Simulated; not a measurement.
## SiC (Moissanite 3C, F-43m): stress along the axis against strain, fitted and tested on a withheld row

System: SiC (Moissanite 3C, F-43m), 1 C and 1 Si in the cell. From the study “SiC (Moissanite 3C, F-43m) under uniaxial strain along [110]”.

Method: DFT PBE, scalar-relativistic, plane waves, PAW; PAW set soft_1. Settings shared by all rows: cutoff 420 eV. Only the zone centre was solved, so an instability at another wavevector cannot show here.

Stress is positive in compression; energies are extrapolated to zero smearing, and E0 is that at rest; the edges not held and the atoms are relaxed in each cell.

Computed values, one withheld:

| strain (%) | stress along the axis (GPa) |
| --- | --- |
| -4 | ? |
| -3 | 14.66 |
| -2 | 9.52 |
| -1 | 4.64 |
| 0 | 0.00 |
| 1 | -4.39 |
| 2 | -8.55 |
| 3 | -12.47 |
| 4 | -16.17 |

What stress along the axis should the row at strain = -4 % hold? Fit a suitable law to the other rows.

**Law.** Hooke's law makes the stress proportional to the strain at first, and higher-order elasticity bends the line, so a cubic is fitted; stress is positive in compression. In symbols, σ = c0 + c1 x + c2 x² + c3 x³, x in %, with stress along the axis in GPa.

**Fit.** Least squares on 8 rows gives c0 = 0.0016234, c1 = -4.5137, c2 = 0.12136 and c3 = -9.0909e-4.

```csv
strain (%),computed,fit,computed − fit
-3,14.66,14.660,0.000
-2,9.52,9.522,-0.002
-1,4.64,4.638,0.002
0,0.00,0.002,-0.002
1,-4.39,-4.392,0.002
2,-8.55,-8.548,-0.002
3,-12.47,-12.472,0.002
4,-16.17,-16.170,0.000
```

The slope at zero strain gives a Young’s modulus of −100 c1 = 451 GPa along [110].

**Prediction.** At strain = -4 % the law predicts 20.056 GPa. The computed value is 20.07 GPa, 0.014 above the prediction (0.1 % of it). The row lies beyond the fitted rows, so this is an extrapolation. The miss is 8 times the rms residual of the fit, 0.002.

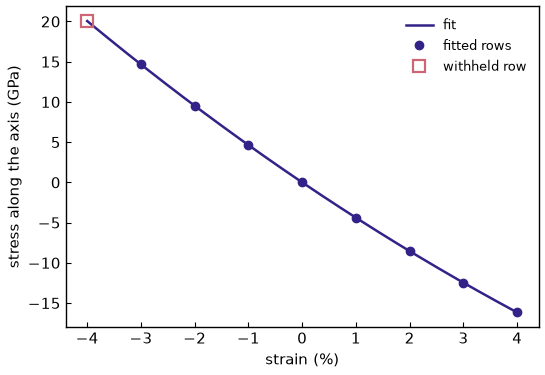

The rows, the fitted law and the withheld row.

Wall times in the study that this comes from, which may hold more runs than are used here (PBE, SiC, 2 atoms, cutoff 420 eV), all on 4 threads of Arm Neoverse V2, shared host:

| run | k-mesh | runs | wall time |
| --- | --- | --- | --- |
| cell relaxation | 10×10×10 | 1 | 1.9 s |
| cell relaxation | 12×12×12 | 9 | 0.94 to 10 s each |
| DFPT phonons | 12×12×12 | 9 | 6.9 to 8.6 s each |

[Logs are printed without paths, hosts, clocks, repeated set-up lines and the standing remarks that a program may print on its own settings, such as how far it seeks lower states.]

[Hosts, paths, dates, database ids (printed as entryN), source tags and the programs' standing remarks are cut or masked in the printed files.]
